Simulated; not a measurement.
# C₂H₈SeSi: single points with varied inputs

Aim: run C₂H₈SeSi under a spread of inputs, and see what each costs and gives.

Method: the settings change from run to run; program: unnamed code, Gaussian basis.

## (1) The geometry

An earlier PBE0-D4 in a triple-zeta def2 set relaxation fixed the geometry.

12 atoms, charge 0, spin multiplicity 1.

Atoms are counted from 1 here; the program's logs count them from 0.

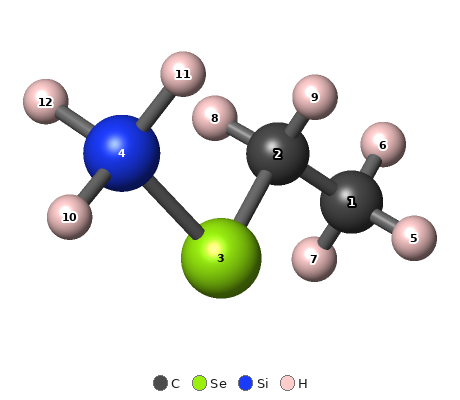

The geometry (carbon dark grey, selenium green, silicon blue, hydrogen pink); atoms are numbered from 1 in the order of the file.

## (2) CAM-B3LYP/def2-TZVPD

This run has multiplicity 3, D3(BJ) dispersion.

The input, in.yaml:

```yaml
crystal:
  periodic: [false, false, false]
  atoms:
    - {symbol: C, position_ang: [-0.285759, 2.031488, 0.693957]}
    - {symbol: C, position_ang: [-0.268326, 0.532040, 0.494414]}
    - {symbol: Se, position_ang: [0.712202, 0.092162, -1.158628]}
    - {symbol: Si, position_ang: [0.492049, -2.157111, -1.007630]}
    - {symbol: H, position_ang: [0.726353, 2.431768, 0.781374]}
    - {symbol: H, position_ang: [-0.828122, 2.282172, 1.609741]}
    - {symbol: H, position_ang: [-0.779009, 2.536982, -0.138828]}
    - {symbol: H, position_ang: [-1.277912, 0.131953, 0.397154]}
    - {symbol: H, position_ang: [0.232243, 0.026895, 1.320929]}
    - {symbol: H, position_ang: [1.182409, -2.731539, -2.188558]}
    - {symbol: H, position_ang: [1.111084, -2.673191, 0.242639]}
    - {symbol: H, position_ang: [-0.940213, -2.558720, -1.012864]}
basis:
  gaussian: {orbitals: def2-TZVPD}
magnetization: {spin_polarized: true, initial_magnetization: 2}
hamiltonian: {xc: {name: CAM-B3LYP}, dispersion: d3bj}
output: {forces: true}
```

On the command line:

```
$ dft run in.yaml --threads 4 --pin off --events-out ev --progress --plain --max-ram 10444MiB
```

The program printed:

```text
Functional definition: CAM-B3LYP
  name "CAM-B3LYP"
  cite "Yanai, Tew & Handy, Chem. Phys. Lett. 393, 51 (2004) doi:10.1016/j.cplett.2004.06.011"
  cite "Iikura, Tsuneda, Yanai & Hirao, J. Chem. Phys. 115, 3540 (2001) doi:10.1063/1.1383587"
  cite "Becke, Phys. Rev. A 38, 3098 (1988) doi:10.1103/PhysRevA.38.3098"
  cite "Lee, Yang & Parr, Phys. Rev. B 37, 785 (1988) doi:10.1103/PhysRevB.37.785"
  cite "Vosko, Wilk & Nusair, Can. J. Phys. 58, 1200 (1980) doi:10.1139/p80-159"
  parameter alpha = 0.19
  parameter beta = 0.46
  parameter omega = 0.33/bohr
  parameter ac = 0.81
  # Exact exchange under (alpha + beta erf(omega r))/r, Becke's under what is left of 1/r.
  exchange = (1 - alpha - beta)*b88_x + beta*b88_x_sr(omega) + alpha*exact_x + beta*exact_x_lr(omega)
  correlation = (1 - ac)*vwn5_c + ac*lyp_c
1484 factors; their error is unknown
615 factors; integrals over basis functions are off by at most 3.0e-5 eV
mean field evaluation 1: about -75423.7575 eV, gradient 3.9e1 eV
mean field evaluation 2: about -75420.8211 eV, gradient 4.4e1 eV
mean field evaluation 4: about -75430.6471 eV, gradient 2.4e0 eV
mean field evaluation 8: about -75430.6863 eV, gradient 1.5e-1 eV
mean field evaluation 16: about -75430.8828 eV, gradient 6.5e-3 eV
mean field evaluation 32: about -75430.7716 eV, gradient 1.3e0 eV
mean field -75430.88281909 eV, -2772.0338147127 hartree, gradient 1.8e-5 eV, S^2 2.006886; 6 other end points of the search recorded, 0 dependent functions left out
the calculation of the forces begins
reference -75430.88299256 eV, -2772.0338210877 hartree; 35, 33 occupied and 211, 213 virtual orbitals, 1484 factors
Total energy: -75431.11559228 eV, -2772.0423689699 hartree
Atom 0 at    -0.285759     2.031488     0.693957 Å, force    -0.112264     0.025680     0.178816 eV/Å
Atom 1 at    -0.268326     0.532040     0.494414 Å, force    -1.234377     0.692914     2.119549 eV/Å
Atom 2 at     0.712202     0.092162    -1.158628 Å, force     1.646686     1.021250    -2.619787 eV/Å
Atom 3 at     0.492049    -2.157111    -1.007630 Å, force    -0.319483    -1.319515     0.402832 eV/Å
Atom 4 at     0.726353     2.431768     0.781374 Å, force    -0.015778     0.010843    -0.034776 eV/Å
Atom 5 at    -0.828122     2.282172     1.609741 Å, force     0.070621     0.045147    -0.110061 eV/Å
Atom 6 at    -0.779009     2.536982    -0.138828 Å, force     0.040554     0.005381    -0.000768 eV/Å
Atom 7 at    -1.277912     0.131953     0.397154 Å, force    -0.090106    -0.219598    -0.024088 eV/Å
Atom 8 at     0.232243     0.026895     1.320929 Å, force     0.035026    -0.227747     0.056768 eV/Å
Atom 9 at     1.182409    -2.731539    -2.188558 Å, force    -0.097666     0.150361     0.174190 eV/Å
Atom 10 at     1.111084    -2.673191     0.242639 Å, force     0.059203    -0.095508    -0.058886 eV/Å
Atom 11 at    -0.940213    -2.558720    -1.012864 Å, force     0.017584    -0.089208    -0.083787 eV/Å
Dipole moment:    -0.084478     0.005860     0.139978 e Å
```

Wall time 23 s (4 threads of Arm Neoverse V1, shared host); peak memory 1.4 GiB.

Largest force 3.258 eV/Å, dipole 0.79 D, ⟨S²⟩ 2.007.

## (3) BLYP/def2-TZVPP

Set apart from the defaults: unrestricted orbitals, atoms shaken by 0.08 Å, a grid of angular degree 11, a point charge of -1.00 e beside it.

The input, in.yaml:

```yaml
crystal:
  periodic: [false, false, false]
  atoms:
    - {symbol: C, position_ang: [-0.332783, 2.152500, 0.632203]}
    - {symbol: C, position_ang: [-0.257775, 0.522339, 0.343321]}
    - {symbol: Se, position_ang: [0.689154, 0.078327, -1.264074]}
    - {symbol: Si, position_ang: [0.376043, -2.080255, -0.966108]}
    - {symbol: H, position_ang: [0.688081, 2.440095, 0.799348]}
    - {symbol: H, position_ang: [-0.855001, 2.257391, 1.606389]}
    - {symbol: H, position_ang: [-0.934206, 2.435581, -0.138018]}
    - {symbol: H, position_ang: [-1.253233, 0.051112, 0.356755]}
    - {symbol: H, position_ang: [0.185427, 0.066325, 1.304737]}
    - {symbol: H, position_ang: [1.163402, -2.757269, -2.148528]}
    - {symbol: H, position_ang: [1.080156, -2.615126, 0.167442]}
    - {symbol: H, position_ang: [-0.957265, -2.414883, -0.860809]}
basis:
  gaussian: {orbitals: def2-TZVPP, final_grid: {core_spheres: 5, valence_spheres: 4, degree: 11}, point_charges: [{charge: -1.00, position_ang: [4.281, 0.022, 0.875]}]}
magnetization: {spin_polarized: true, initial_magnetization: 0}
hamiltonian: {xc: {name: BLYP}}
```

Launched as before.

The program printed:

```text
Functional definition: BLYP
  name "BLYP"
  cite "Becke, Phys. Rev. A 38, 3098 (1988) doi:10.1103/PhysRevA.38.3098"
  cite "Lee, Yang & Parr, Phys. Rev. B 37, 785 (1988) doi:10.1103/PhysRevB.37.785"
  parameter beta = 0.0042
  parameter a = 0.04918
  parameter b = 0.132
  parameter c = 0.2533
  parameter d = 0.349
  exchange = b88_x(beta = beta)
  correlation = lyp_c(a = a, b = b, c = c, d = d)
1507 factors; their error is unknown
mean field evaluation 1: about -75419.5122 eV, gradient 5.1e1 eV
mean field evaluation 2: about -75391.4433 eV, gradient 8.4e1 eV
mean field evaluation 4: about -75431.3812 eV, gradient 9.4e0 eV
mean field evaluation 8: about -75431.8016 eV, gradient 1.5e0 eV
mean field evaluation 16: about -75431.7440 eV, gradient 7.6e-3 eV
mean field -75431.74397702 eV, -2772.0654616831 hartree, gradient 7.1e-5 eV, S^2 0.000000; 0 other end points of the search recorded, 0 dependent functions left out
reference -75431.74426956 eV, -2772.0654724337 hartree; 34, 34 occupied and 230, 230 virtual orbitals, 1507 factors
Total energy: -75431.74426956 eV, -2772.0654724337 hartree
```

Wall time 2.4 s (4 threads of Arm Neoverse V1, shared host); peak memory 0.39 GiB.

⟨S²⟩ 0.000.

## (4) wB97X/aug-cc-pVTZ

The input, in.yaml:

```yaml
crystal:
  periodic: [false, false, false]
  atoms:
    - {symbol: C, position_ang: [-0.285759, 2.031488, 0.693957]}
    - {symbol: C, position_ang: [-0.268326, 0.532040, 0.494414]}
    - {symbol: Se, position_ang: [0.712202, 0.092162, -1.158628]}
    - {symbol: Si, position_ang: [0.492049, -2.157111, -1.007630]}
    - {symbol: H, position_ang: [0.726353, 2.431768, 0.781374]}
    - {symbol: H, position_ang: [-0.828122, 2.282172, 1.609741]}
    - {symbol: H, position_ang: [-0.779009, 2.536982, -0.138828]}
    - {symbol: H, position_ang: [-1.277912, 0.131953, 0.397154]}
    - {symbol: H, position_ang: [0.232243, 0.026895, 1.320929]}
    - {symbol: H, position_ang: [1.182409, -2.731539, -2.188558]}
    - {symbol: H, position_ang: [1.111084, -2.673191, 0.242639]}
    - {symbol: H, position_ang: [-0.940213, -2.558720, -1.012864]}
basis:
  gaussian: {orbitals: aug-cc-pVTZ}
hamiltonian: {xc: {name: wB97X}}
```

Same command.

The program printed:

```text
Functional definition: wB97X
  name "wB97X"
  cite "Chai & Head-Gordon, J. Chem. Phys. 128, 084106 (2008) doi:10.1063/1.2834918"
  cite "Becke, J. Chem. Phys. 107, 8554 (1997) doi:10.1063/1.475007"
  parameter omega = 0.3/bohr
  parameter cx = 0.157706
  parameter cx1 = 0.726479
  parameter cx2 = 1.04760
  parameter cx3 = -5.70635
  parameter cx4 = 13.2794
  parameter css1 = -4.33879
  parameter css2 = 18.2308
  parameter css3 = -31.7430
  parameter css4 = 17.2901
  parameter cos1 = 2.37031
  parameter cos2 = -11.3995
  parameter cos3 = 6.58405
  parameter cos4 = -3.78132
  # The coefficients of nought are those of the uniform gas.
  exchange = spin_sum(e_x_unif_sr(omega)*poly(b97_u_x, 1 - cx, cx1, cx2, cx3, cx4)) + cx*exact_x_sr(omega)
      + exact_x_lr(omega)
  correlation = spin_sum(e_c_pw_same_spin*poly(b97_u_same, 1, css1, css2, css3, css4))
      + integral(e_c_pw_opposite_spin*poly(b97_u_opposite, 1, cos1, cos2, cos3, cos4))
1703 factors; their error is unknown
629 factors; integrals over basis functions are off by at most 2.1e-5 eV
mean field evaluation 1: about -75430.9635 eV, gradient 4.0e1 eV
mean field evaluation 2: about -75432.3351 eV, gradient 3.2e1 eV
mean field evaluation 4: about -75434.7156 eV, gradient 1.5e0 eV
mean field evaluation 8: about -75434.9163 eV, gradient 4.1e-1 eV
mean field evaluation 16: about -75434.9165 eV, gradient 2.2e-5 eV
mean field -75434.91646017 eV, -2772.1820482883 hartree, gradient 2.3e-5 eV, S^2 0.000000; 0 other end points of the search recorded, 0 dependent functions left out
reference -75434.91640156 eV, -2772.1820461346 hartree; 34, 34 occupied and 351, 351 virtual orbitals, 1703 factors
Total energy: -75434.91640156 eV, -2772.1820461346 hartree
```

Wall time 19 s (4 threads of Arm Neoverse V1, shared host); peak memory 1.6 GiB.

## (5) r2SCANh/ANO-RCC-VTZP

This run has multiplicity 3, a grid of angular degree 23, D3(BJ) dispersion.

in.yaml: that of step 4 with these lines changed.

```diff
@@ -16,3 +16,5 @@
 basis:
-  gaussian: {orbitals: aug-cc-pVTZ}
-hamiltonian: {xc: {name: wB97X}}
+  gaussian: {orbitals: ANO-RCC-VTZP, final_grid: {core_spheres: 8, valence_spheres: 7, degree: 23}}
+magnetization: {spin_polarized: true, initial_magnetization: 2}
+hamiltonian: {xc: {name: r2SCANh}, dispersion: d3bj}
+output: {forces: true}
```

Launched as before.

The program printed:

```text
Warning: the engine holds no damping parameters fitted to this dispersion correction and functional, so the run takes those fitted to r2scanh beside the three-body term, which d3bj leaves out (hamiltonian.dispersion, under Limitations)
Functional definition: r2SCANh
  name "r2SCANh"
  cite "Bursch, Neugebauer, Ehlert & Grimme, J. Chem. Phys. 156, 134105 (2022) doi:10.1063/5.0086040"
  cite "Furness, Kaplan, Ning, Perdew & Sun, J. Phys. Chem. Lett. 11, 8208 (2020) doi:10.1021/acs.jpclett.0c02405"
  cite "Furness, Kaplan, Ning, Perdew & Sun, J. Phys. Chem. Lett. 11, 9248 (2020) doi:10.1021/acs.jpclett.0c03077"
  parent r2scan
  parameter a = 0.1
  parameter k0 = 0.174
  parameter k1 = 0.065
  parameter a1 = 4.9479
  exchange = (1 - a)*r2scan_x(k0 = k0, k1 = k1, a1 = a1) + a*exact_x
  correlation = r2scan_c
1680 factors; their error is unknown
mean field evaluation 1: about -76204.3053 eV, gradient 4.6e1 eV
mean field evaluation 2: about -76167.4222 eV, gradient 8.3e1 eV
mean field evaluation 4: about -76214.4340 eV, gradient 5.8e0 eV
mean field evaluation 8: about -76214.6390 eV, gradient 3.2e-1 eV
mean field evaluation 16: about -76214.7101 eV, gradient 4.8e-3 eV
mean field evaluation 32: about -76213.0148 eV, gradient 8.3e0 eV
mean field -76214.71008452 eV, -2800.8389354200 hartree, gradient 1.6e-5 eV, S^2 2.009551; 4 other end points of the search recorded, 0 dependent functions left out
the calculation of the forces begins
reference -76214.71012812 eV, -2800.8389370224 hartree; 35, 33 occupied and 214, 216 virtual orbitals, 1680 factors
Total energy: -76214.79277177 eV, -2800.8419741206 hartree
Relativity: scalar
Atom 0 at    -0.285759     2.031488     0.693957 Å, force    -0.080727     0.058839     0.129817 eV/Å
Atom 1 at    -0.268326     0.532040     0.494414 Å, force    -1.224111     0.734659     2.108146 eV/Å
Atom 2 at     0.712202     0.092162    -1.158628 Å, force     1.630281     1.115693    -2.582659 eV/Å
Atom 3 at     0.492049    -2.157111    -1.007630 Å, force    -0.333889    -1.190098     0.438000 eV/Å
Atom 4 at     0.726353     2.431768     0.781374 Å, force    -0.036115    -0.003612    -0.032180 eV/Å
Atom 5 at    -0.828122     2.282172     1.609741 Å, force     0.079119     0.023058    -0.126709 eV/Å
Atom 6 at    -0.779009     2.536982    -0.138828 Å, force     0.046311    -0.011078     0.017256 eV/Å
Atom 7 at    -1.277912     0.131953     0.397154 Å, force    -0.085706    -0.247484    -0.030777 eV/Å
Atom 8 at     0.232243     0.026895     1.320929 Å, force     0.036670    -0.255563     0.047769 eV/Å
Atom 9 at     1.182409    -2.731539    -2.188558 Å, force    -0.049269     0.116988     0.091692 eV/Å
Atom 10 at     1.111084    -2.673191     0.242639 Å, force     0.108121    -0.178182     0.030350 eV/Å
Atom 11 at    -0.940213    -2.558720    -1.012864 Å, force    -0.090683    -0.163221    -0.090705 eV/Å
Dipole moment:    -0.065714     0.078151     0.116068 e Å
```

Wall time 33 s (4 threads of Arm Neoverse V1, shared host); peak memory 1.4 GiB.

Largest force 3.252 eV/Å, dipole 0.74 D, ⟨S²⟩ 2.010.

## (6) wB97X/aug-pcseg-2

This run has atoms shaken by 0.15 Å, high accuracy.

The input, in.yaml:

```yaml
crystal:
  periodic: [false, false, false]
  atoms:
    - {symbol: C, position_ang: [-0.478397, 2.212423, 0.998238]}
    - {symbol: C, position_ang: [-0.167833, 0.311059, 0.488823]}
    - {symbol: Se, position_ang: [0.785417, 0.056080, -1.058597]}
    - {symbol: Si, position_ang: [0.407889, -1.999245, -0.794787]}
    - {symbol: H, position_ang: [0.610349, 2.382062, 0.815735]}
    - {symbol: H, position_ang: [-0.883325, 2.039123, 1.435919]}
    - {symbol: H, position_ang: [-0.798048, 2.577753, -0.176385]}
    - {symbol: H, position_ang: [-1.226628, 0.102023, 0.195193]}
    - {symbol: H, position_ang: [-0.021885, -0.234759, 1.213171]}
    - {symbol: H, position_ang: [1.300081, -2.719909, -2.290455]}
    - {symbol: H, position_ang: [1.089894, -2.398126, 0.360136]}
    - {symbol: H, position_ang: [-0.921966, -2.809491, -1.218513]}
basis:
  gaussian: {orbitals: aug-pcseg-2}
hamiltonian: {xc: {name: wB97X}}
accuracy: high
```

Same command.

The program printed:

```text
Functional definition: wB97X
  name "wB97X"
  cite "Chai & Head-Gordon, J. Chem. Phys. 128, 084106 (2008) doi:10.1063/1.2834918"
  cite "Becke, J. Chem. Phys. 107, 8554 (1997) doi:10.1063/1.475007"
  parameter omega = 0.3/bohr
  parameter cx = 0.157706
  parameter cx1 = 0.726479
  parameter cx2 = 1.04760
  parameter cx3 = -5.70635
  parameter cx4 = 13.2794
  parameter css1 = -4.33879
  parameter css2 = 18.2308
  parameter css3 = -31.7430
  parameter css4 = 17.2901
  parameter cos1 = 2.37031
  parameter cos2 = -11.3995
  parameter cos3 = 6.58405
  parameter cos4 = -3.78132
  # The coefficients of nought are those of the uniform gas.
  exchange = spin_sum(e_x_unif_sr(omega)*poly(b97_u_x, 1 - cx, cx1, cx2, cx3, cx4)) + cx*exact_x_sr(omega)
      + exact_x_lr(omega)
  correlation = spin_sum(e_c_pw_same_spin*poly(b97_u_same, 1, css1, css2, css3, css4))
      + integral(e_c_pw_opposite_spin*poly(b97_u_opposite, 1, cos1, cos2, cos3, cos4))
5685 factors; integrals over basis functions are off by at most 4.4e-9 eV
959 factors; integrals over basis functions are off by at most 2.6e-9 eV
mean field evaluation 1: about -75411.3467 eV, gradient 5.5e1 eV
mean field evaluation 2: about -75413.6728 eV, gradient 4.3e1 eV
mean field evaluation 4: about -75418.4370 eV, gradient 2.3e0 eV
mean field evaluation 8: about -75418.5839 eV, gradient 2.8e-1 eV
mean field evaluation 16: about -75418.5842 eV, gradient 1.4e-4 eV
mean field -75418.58415418 eV, -2771.5818471136 hartree, gradient 8.4e-8 eV, S^2 0.000000; 0 other end points of the search recorded, 0 dependent functions left out
reference -75418.58414495 eV, -2771.5818467746 hartree; 34, 34 occupied and 351, 351 virtual orbitals, 5685 factors
Total energy: -75418.58414495 eV, -2771.5818467746 hartree
```

Wall time 90 s (4 threads of Arm Neoverse V1, shared host); peak memory 6.4 GiB.

## (7) wPBEh/aug-pcseg-2

Set apart from the defaults: density fitting with def2-universal-jkfit.

The input, in.yaml:

```yaml
crystal:
  periodic: [false, false, false]
  atoms:
    - {symbol: C, position_ang: [-0.285759, 2.031488, 0.693957]}
    - {symbol: C, position_ang: [-0.268326, 0.532040, 0.494414]}
    - {symbol: Se, position_ang: [0.712202, 0.092162, -1.158628]}
    - {symbol: Si, position_ang: [0.492049, -2.157111, -1.007630]}
    - {symbol: H, position_ang: [0.726353, 2.431768, 0.781374]}
    - {symbol: H, position_ang: [-0.828122, 2.282172, 1.609741]}
    - {symbol: H, position_ang: [-0.779009, 2.536982, -0.138828]}
    - {symbol: H, position_ang: [-1.277912, 0.131953, 0.397154]}
    - {symbol: H, position_ang: [0.232243, 0.026895, 1.320929]}
    - {symbol: H, position_ang: [1.182409, -2.731539, -2.188558]}
    - {symbol: H, position_ang: [1.111084, -2.673191, 0.242639]}
    - {symbol: H, position_ang: [-0.940213, -2.558720, -1.012864]}
basis:
  gaussian: {orbitals: aug-pcseg-2, fitting: {mean_field: def2-universal-jkfit}}
hamiltonian: {xc: {name: wPBEh}}
output: {forces: true}
```

Same command.

The program printed:

```text
Functional definition: wPBEh
  name "wPBEh"
  cite "Heyd, Scuseria & Ernzerhof, J. Chem. Phys. 118, 8207 (2003) doi:10.1063/1.1564060"
  cite "Krukau, Vydrov, Izmaylov & Scuseria, J. Chem. Phys. 125, 224106 (2006) doi:10.1063/1.2404663"
  cite "Heyd & Scuseria, J. Chem. Phys. 120, 7274 (2004) doi:10.1063/1.1668634"
  cite "Ernzerhof & Perdew, J. Chem. Phys. 109, 3313 (1998) doi:10.1063/1.476928"
  cite "Perdew, Burke & Ernzerhof, Phys. Rev. Lett. 77, 3865 (1996) doi:10.1103/PhysRevLett.77.3865"
  parent pbe
  parameter a = 0.25
  parameter omega = 0.11/bohr
  exchange = wpbe_x - a*pbe_x_sr(omega) + a*exact_x_sr(omega)
  correlation = pbe_c
688 factors; integrals over basis functions are off by at most 1.2e0 eV
688 factors; integrals over basis functions are off by at most 3.3e-6 eV
mean field evaluation 1: about -75411.7625 eV, gradient 6.2e1 eV
mean field evaluation 2: about -75400.1054 eV, gradient 8.7e1 eV
mean field evaluation 4: about -75421.0301 eV, gradient 5.9e0 eV
mean field evaluation 8: about -75421.1222 eV, gradient 4.4e-2 eV
mean field -75421.12224151 eV, -2771.6751201026 hartree, gradient 4.7e-5 eV, S^2 0.000000; 0 other end points of the search recorded, 0 dependent functions left out
the calculation of the forces begins
reference -75421.12231224 eV, -2771.6751227019 hartree; 34, 34 occupied and 351, 351 virtual orbitals, 688 factors
Total energy: -75421.12231224 eV, -2771.6751227019 hartree
Atom 0 at    -0.285759     2.031488     0.693957 Å, force    -0.004651     0.047320     0.011472 eV/Å
Atom 1 at    -0.268326     0.532040     0.494414 Å, force    -0.056811    -0.008225     0.092139 eV/Å
Atom 2 at     0.712202     0.092162    -1.158628 Å, force     0.043798     0.038669    -0.068065 eV/Å
Atom 3 at     0.492049    -2.157111    -1.007630 Å, force     0.000291    -0.090583    -0.009063 eV/Å
Atom 4 at     0.726353     2.431768     0.781374 Å, force    -0.041670    -0.010407    -0.002783 eV/Å
Atom 5 at    -0.828122     2.282172     1.609741 Å, force     0.020384    -0.003686    -0.034716 eV/Å
Atom 6 at    -0.779009     2.536982    -0.138828 Å, force     0.020661    -0.015551     0.035623 eV/Å
Atom 7 at    -1.277912     0.131953     0.397154 Å, force     0.040351     0.016026     0.007183 eV/Å
Atom 8 at     0.232243     0.026895     1.320929 Å, force    -0.022345     0.020508    -0.031887 eV/Å
Atom 9 at     1.182409    -2.731539    -2.188558 Å, force    -0.007672     0.003208     0.012665 eV/Å
Atom 10 at     1.111084    -2.673191     0.242639 Å, force    -0.005975     0.001617    -0.012275 eV/Å
Atom 11 at    -0.940213    -2.558720    -1.012864 Å, force     0.013639     0.001103    -0.000293 eV/Å
Dipole moment:    -0.166120     0.036019     0.277059 e Å
```

It took 11 s on 4 threads of Arm Neoverse V1, shared host; peak memory 1.5 GiB.

Largest force 0.109 eV/Å, dipole 1.56 D.

## (8) rPW86-PBE/cc-pVTZ-DK

in.yaml: that of step 7 with these lines changed.

```diff
@@ -16,4 +16,3 @@
 basis:
-  gaussian: {orbitals: aug-pcseg-2, fitting: {mean_field: def2-universal-jkfit}}
-hamiltonian: {xc: {name: wPBEh}}
-output: {forces: true}
+  gaussian: {orbitals: cc-pVTZ-DK}
+hamiltonian: {xc: {name: rPW86-PBE}}
```

The command is unchanged.

The program printed:

```text
Functional definition: rPW86-PBE
  name "rPW86-PBE"
  cite "Murray, Lee & Langreth, J. Chem. Theory Comput. 5, 2754 (2009) doi:10.1021/ct900365q"
  cite "Perdew, Burke & Ernzerhof, Phys. Rev. Lett. 77, 3865 (1996) doi:10.1103/PhysRevLett.77.3865"
  parent pbe
  exchange = rpw86_x
  correlation = pbe_c
1455 factors; their error is unknown
mean field evaluation 1: about -76249.2275 eV, gradient 7.2e1 eV
mean field evaluation 2: about -76220.5729 eV, gradient 1.2e2 eV
mean field evaluation 4: about -76261.1745 eV, gradient 1.1e1 eV
mean field evaluation 8: about -76261.5380 eV, gradient 1.6e-1 eV
mean field evaluation 16: about -76261.4895 eV, gradient 6.0e-4 eV
mean field -76261.48945759 eV, -2802.5580456723 hartree, gradient 2.8e-5 eV, S^2 0.000000; 0 other end points of the search recorded, 0 dependent functions left out
reference -76261.48958085 eV, -2802.5580502019 hartree; 34, 34 occupied and 215, 215 virtual orbitals, 1455 factors
Total energy: -76261.48958085 eV, -2802.5580502019 hartree
Relativity: scalar
```

It took 6 s on 4 threads of Arm Neoverse V1, shared host; peak memory 0.39 GiB.

[end of part 1 of 2]
